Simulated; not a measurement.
# C₃H₅NO: one molecule under many settings, part 2 of 2

Gaussian basis; the settings change from run to run. The steps go on from the part before.

## Step 7: revPBE/6-31G

This run has D3(BJ) dispersion.

File in.yaml:

```yaml
crystal:
  periodic: [false, false, false]
  atoms:
    - {symbol: N, position_ang: [-0.974815, -0.149750, -0.971771]}
    - {symbol: C, position_ang: [0.058898, -0.248080, 0.020960]}
    - {symbol: O, position_ang: [0.436722, -1.587566, 0.151952]}
    - {symbol: C, position_ang: [0.109150, 0.662155, 1.175896]}
    - {symbol: C, position_ang: [1.082259, 0.766047, 0.314399]}
    - {symbol: H, position_ang: [-1.333232, 0.793687, -1.027192]}
    - {symbol: H, position_ang: [-0.615326, -0.409516, -1.883640]}
    - {symbol: H, position_ang: [-0.373306, -2.102967, 0.069648]}
    - {symbol: H, position_ang: [-0.323632, 0.989848, 2.109160]}
    - {symbol: H, position_ang: [2.016382, 1.234939, 0.043588]}
basis:
  gaussian: {orbitals: 6-31G}
hamiltonian: {xc: {name: revPBE}, dispersion: d3bj}
output: {forces: true}
```

The run is started by

```
$ dft run in.yaml --threads 2 --pin off --events-out ev --progress --plain --max-ram 4352MiB
```

What it wrote, shortened:

```text
Functional definition: revPBE
  name "revPBE"
  cite "Zhang & Yang, Phys. Rev. Lett. 80, 890 (1998) doi:10.1103/PhysRevLett.80.890"
  cite "Perdew, Burke & Ernzerhof, Phys. Rev. Lett. 77, 3865 (1996) doi:10.1103/PhysRevLett.77.3865"
[...]
748 factors; integrals over basis functions are off by at most 2.3e-4 eV
[...]
mean field -6722.33730860 eV, -247.0413395273 hartree, gradient 8.6e-6 eV, S^2 0.000000; 0 other end points of the search recorded, 0 dependent functions left out
[...]
reference -6722.33733609 eV, -247.0413405373 hartree; 19, 19 occupied and 36, 36 virtual orbitals, 748 factors
Total energy: -6722.81756617 eV, -247.0589886673 hartree
Atom 0 at    -0.974815    -0.149750    -0.971771 Å, force    -0.271826     0.101783    -0.272019 eV/Å
Atom 1 at     0.058898    -0.248080     0.020960 Å, force    -0.496270     0.067399    -0.340897 eV/Å
Atom 2 at     0.436722    -1.587566     0.151952 Å, force     1.424435    -0.957976     0.220222 eV/Å
Atom 3 at     0.109150     0.662155     1.175896 Å, force    -1.288760     0.543838     1.828348 eV/Å
Atom 4 at     1.082259     0.766047     0.314399 Å, force     1.949132     0.776685    -0.938952 eV/Å
Atom 5 at    -1.333232     0.793687    -1.027192 Å, force    -0.513119     0.522291     0.047774 eV/Å
Atom 6 at    -0.615326    -0.409516    -1.883640 Å, force     0.081474    -0.367423    -0.623014 eV/Å
Atom 7 at    -0.373306    -2.102967     0.069648 Å, force    -1.009142    -0.835145    -0.075593 eV/Å
Atom 8 at    -0.323632     0.989848     2.109160 Å, force    -0.092729     0.054545     0.213061 eV/Å
Atom 9 at     2.016382     1.234939     0.043588 Å, force     0.216804     0.094005    -0.058930 eV/Å
Dipole moment:    -0.129588     0.369461    -0.155225 e Å
```

Wall time 0.95 s (2 threads of AMD EPYC 7B13, shared host).

Largest force 2.302 eV/Å, dipole 2.02 D.

## Step 8: r2SCANh/cc-pVTZ

Set apart from the defaults: atoms shaken by 0.03 Å.

File in.yaml:

```yaml
crystal:
  periodic: [false, false, false]
  atoms:
    - {symbol: N, position_ang: [-0.927943, -0.155022, -0.987831]}
    - {symbol: C, position_ang: [0.023259, -0.270681, 0.003283]}
    - {symbol: O, position_ang: [0.424496, -1.548943, 0.086251]}
    - {symbol: C, position_ang: [0.127258, 0.637144, 1.152806]}
    - {symbol: C, position_ang: [1.026177, 0.755869, 0.256446]}
    - {symbol: H, position_ang: [-1.382037, 0.792624, -1.036391]}
    - {symbol: H, position_ang: [-0.591887, -0.430326, -1.847923]}
    - {symbol: H, position_ang: [-0.390355, -2.135322, 0.035131]}
    - {symbol: H, position_ang: [-0.265306, 1.020790, 2.130141]}
    - {symbol: H, position_ang: [1.996889, 1.201389, 0.005995]}
basis:
  gaussian: {orbitals: cc-pVTZ}
hamiltonian: {xc: {name: r2SCANh}}
```

Same command.

What it wrote, shortened:

```text
Functional definition: r2SCANh
  name "r2SCANh"
  cite "Bursch, Neugebauer, Ehlert & Grimme, J. Chem. Phys. 156, 134105 (2022) doi:10.1063/5.0086040"
  cite "Furness, Kaplan, Ning, Perdew & Sun, J. Phys. Chem. Lett. 11, 8208 (2020) doi:10.1021/acs.jpclett.0c02405"
  cite "Furness, Kaplan, Ning, Perdew & Sun, J. Phys. Chem. Lett. 11, 9248 (2020) doi:10.1021/acs.jpclett.0c03077"
  parent r2scan
[...]
1134 factors; their error is unknown
[...]
mean field -6724.78615819 eV, -247.1313330896 hartree, gradient 4.8e-5 eV, S^2 0.000000; 0 other end points of the search recorded, 0 dependent functions left out
reference -6724.78616801 eV, -247.1313334504 hartree; 19, 19 occupied and 201, 201 virtual orbitals, 1134 factors
Total energy: -6724.78616801 eV, -247.1313334504 hartree
```

Run time: 4.2 s. Hardware: 2 threads of AMD EPYC 7B13, shared host.

## Step 9: SVWN5/aug-cc-pVDZ

Set apart from the defaults: atoms shaken by 0.08 Å, a point charge of 2.00 e beside it, the search for lower states set to light.

File in.yaml:

```yaml
crystal:
  periodic: [false, false, false]
  atoms:
    - {symbol: N, position_ang: [-1.060620, -0.134097, -1.090734]}
    - {symbol: C, position_ang: [0.070122, -0.373719, 0.024043]}
    - {symbol: O, position_ang: [0.459441, -1.546948, 0.367531]}
    - {symbol: C, position_ang: [0.153867, 0.745929, 1.209231]}
    - {symbol: C, position_ang: [1.076087, 0.651749, 0.265659]}
    - {symbol: H, position_ang: [-1.260994, 0.746061, -1.071449]}
    - {symbol: H, position_ang: [-0.552445, -0.305025, -1.771067]}
    - {symbol: H, position_ang: [-0.481330, -2.126989, 0.181032]}
    - {symbol: H, position_ang: [-0.287272, 1.003757, 2.067359]}
    - {symbol: H, position_ang: [1.916635, 1.144041, 0.154797]}
basis:
  gaussian: {orbitals: aug-cc-pVDZ, point_charges: [{charge: 2.00, position_ang: [5.854, -0.687, -0.941]}]}
hamiltonian: {xc: {name: SVWN5}}
scf: {lower_state_search: light}
output: {forces: true}
```

The command is unchanged.

What it wrote, shortened:

```text
Functional definition: SVWN5
  name "SVWN5"
  cite "Dirac, Proc. Camb. Phil. Soc. 26, 376 (1930) doi:10.1017/S0305004100016108"
  cite "Slater, Phys. Rev. 81, 385 (1951) doi:10.1103/PhysRev.81.385"
  cite "Vosko, Wilk & Nusair, Can. J. Phys. 58, 1200 (1980) doi:10.1139/p80-159"
[...]
1409 factors; their error is unknown
[...]
mean field -6668.78808210 eV, -245.0734417503 hartree, gradient 6.4e-5 eV, S^2 0.000000; 2 other end points of the search recorded, 0 dependent functions left out
[...]
reference -6668.78816831 eV, -245.0734449183 hartree; 19, 19 occupied and 141, 141 virtual orbitals, 1409 factors
Total energy: -6668.78816831 eV, -245.0734449183 hartree
Atom 0 at    -1.060620    -0.134097    -1.090734 Å, force    -1.331429    -6.795029    11.236484 eV/Å
Atom 1 at     0.070122    -0.373719     0.024043 Å, force    -2.339249     6.620682    -0.621086 eV/Å
Atom 2 at     0.459441    -1.546948     0.367531 Å, force    -3.501550    -6.043158    -0.963405 eV/Å
Atom 3 at     0.153867     0.745929     1.209231 Å, force     1.504460    -2.764528    -5.497505 eV/Å
Atom 4 at     1.076087     0.651749     0.265659 Å, force    -4.792273    -1.572350     1.965530 eV/Å
Atom 5 at    -1.260994     0.746061    -1.071449 Å, force    -1.913804     7.591535     0.471196 eV/Å
Atom 6 at    -0.552445    -0.305025    -1.771067 Å, force     6.005975    -2.394711    -9.888300 eV/Å
Atom 7 at    -0.481330    -2.126989     0.181032 Å, force     3.182022     1.285071     0.834119 eV/Å
Atom 8 at    -0.287272     1.003757     2.067359 Å, force    -1.835832     1.374256     3.812819 eV/Å
Atom 9 at     1.916635     1.144041     0.154797 Å, force     5.465771     2.578804    -1.467570 eV/Å
Dipole moment:    -0.910298     0.104468     0.119740 e Å
```

It took 2.5 s on 2 threads of AMD EPYC 7B13, shared host.

Largest force 13.199 eV/Å, dipole 4.44 D.

## Step 10: SPW92/def2-SVPD

This run has density fitting with def2-universal-jkfit, the search for lower states set to full.

File in.yaml:

```yaml
crystal:
  periodic: [false, false, false]
  atoms:
    - {symbol: N, position_ang: [-0.974815, -0.149750, -0.971771]}
    - {symbol: C, position_ang: [0.058898, -0.248080, 0.020960]}
    - {symbol: O, position_ang: [0.436722, -1.587566, 0.151952]}
    - {symbol: C, position_ang: [0.109150, 0.662155, 1.175896]}
    - {symbol: C, position_ang: [1.082259, 0.766047, 0.314399]}
    - {symbol: H, position_ang: [-1.333232, 0.793687, -1.027192]}
    - {symbol: H, position_ang: [-0.615326, -0.409516, -1.883640]}
    - {symbol: H, position_ang: [-0.373306, -2.102967, 0.069648]}
    - {symbol: H, position_ang: [-0.323632, 0.989848, 2.109160]}
    - {symbol: H, position_ang: [2.016382, 1.234939, 0.043588]}
basis:
  gaussian: {orbitals: def2-SVPD, fitting: {mean_field: def2-universal-jkfit}}
hamiltonian: {xc: {name: SPW92}}
scf: {lower_state_search: full}
output: {forces: true}
```

The command is unchanged.

What it wrote, shortened:

```text
Functional definition: SPW92
  name "SPW92"
  cite "Dirac, Proc. Camb. Phil. Soc. 26, 376 (1930) doi:10.1017/S0305004100016108"
  cite "Slater, Phys. Rev. 81, 385 (1951) doi:10.1103/PhysRev.81.385"
  cite "Perdew & Wang, Phys. Rev. B 45, 13244 (1992) doi:10.1103/PhysRevB.45.13244"
[...]
469 factors; integrals over basis functions are off by at most 2.0e-1 eV
[...]
mean field -6666.49960739 eV, -244.9893418558 hartree, gradient 5.3e-5 eV, S^2 0.000000; 0 other end points of the search recorded, 0 dependent functions left out
[...]
reference -6666.49964610 eV, -244.9893432786 hartree; 19, 19 occupied and 124, 124 virtual orbitals, 469 factors
Total energy: -6666.49964610 eV, -244.9893432786 hartree
Atom 0 at    -0.974815    -0.149750    -0.971771 Å, force     0.344084    -0.315724     0.712668 eV/Å
Atom 1 at     0.058898    -0.248080     0.020960 Å, force    -0.177747    -0.321668    -0.193688 eV/Å
Atom 2 at     0.436722    -1.587566     0.151952 Å, force     0.501493     0.616132     0.078974 eV/Å
Atom 3 at     0.109150     0.662155     1.175896 Å, force    -0.385670    -0.229925     0.099522 eV/Å
Atom 4 at     1.082259     0.766047     0.314399 Å, force     0.135766    -0.155645    -0.432425 eV/Å
Atom 5 at    -1.333232     0.793687    -1.027192 Å, force    -0.313456     0.577659    -0.012285 eV/Å
Atom 6 at    -0.615326    -0.409516    -1.883640 Å, force     0.165540    -0.235571    -0.587097 eV/Å
Atom 7 at    -0.373306    -2.102967     0.069648 Å, force    -0.589006    -0.433947    -0.086775 eV/Å
Atom 8 at    -0.323632     0.989848     2.109160 Å, force    -0.284534     0.203373     0.601607 eV/Å
Atom 9 at     2.016382     1.234939     0.043588 Å, force     0.603531     0.295316    -0.180500 eV/Å
Dipole moment:    -0.117552     0.344544    -0.117208 e Å
```

It took 1 s on 2 threads of AMD EPYC 7B13, shared host.

Largest force 0.852 eV/Å, dipole 1.84 D.

## Step 11: The runs in one table

```tsv
level	charge	multiplicity	geometry	functions	energy (eV)	time
wB97M-V/6-31G*	0	1	scaled	85	-6723.238	3.4 s
r2SCAN50/def2-TZVPD	0	1	shaken	233	-6723.641	8.5 s
r2SCAN50/cc-pVDZ	0	1	relaxed	95	-6721.896	3 s
PBE/def2-mTZVPP	0	1	relaxed	130	-6721.202	1.3 s
SVWN5/cc-pVTZ-DK	0	1	relaxed	220	-6676.976	2.1 s
revPBE/6-31G	0	1	relaxed	55	-6722.818	0.95 s
r2SCANh/cc-pVTZ	0	1	shaken	220	-6724.786	4.2 s
SVWN5/aug-cc-pVDZ	0	1	shaken, point charge	160	-6668.788	2.5 s
SPW92/def2-SVPD	0	1	relaxed	143	-6666.500	1 s
```

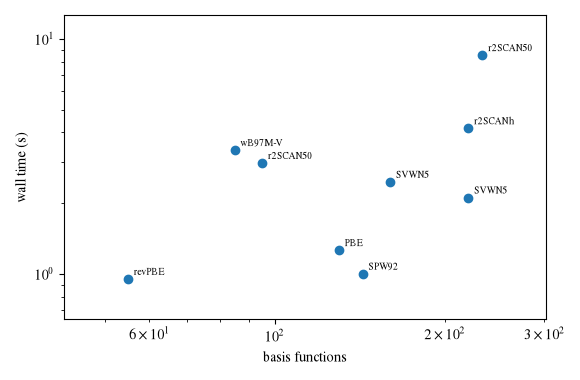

Wall time against the number of basis functions (shared host).

## Step 12: What came out

This closing draws on all 2 parts.

```
                                         quantity                       value
                                             runs                           9
                                         quickest        revPBE/6-31G, 0.95 s
                                          slowest  r2SCAN50/def2-TZVPD, 8.5 s
spread of total energies, same state and geometry                     56.3 eV
                  dipole, same state and geometry              1.69 to 2.02 D
```

**Reading.** r2SCAN50/def2-TZVPD took 9 times as long as revPBE/6-31G. The jobs differ in tasks and options as well as level. Total energies at one charge and spin differ by 56 eV between levels, so only differences within one level mean anything. At the PBE0-D4/def2-TZVP geometry and in the same state, runs without warnings or point charges leave forces up to 2.30 eV/Å (revPBE/6-31G), against 4.8 eV/Å where the atoms were moved. At that geometry and state the dipole changes by 20 % between the lowest and highest value.
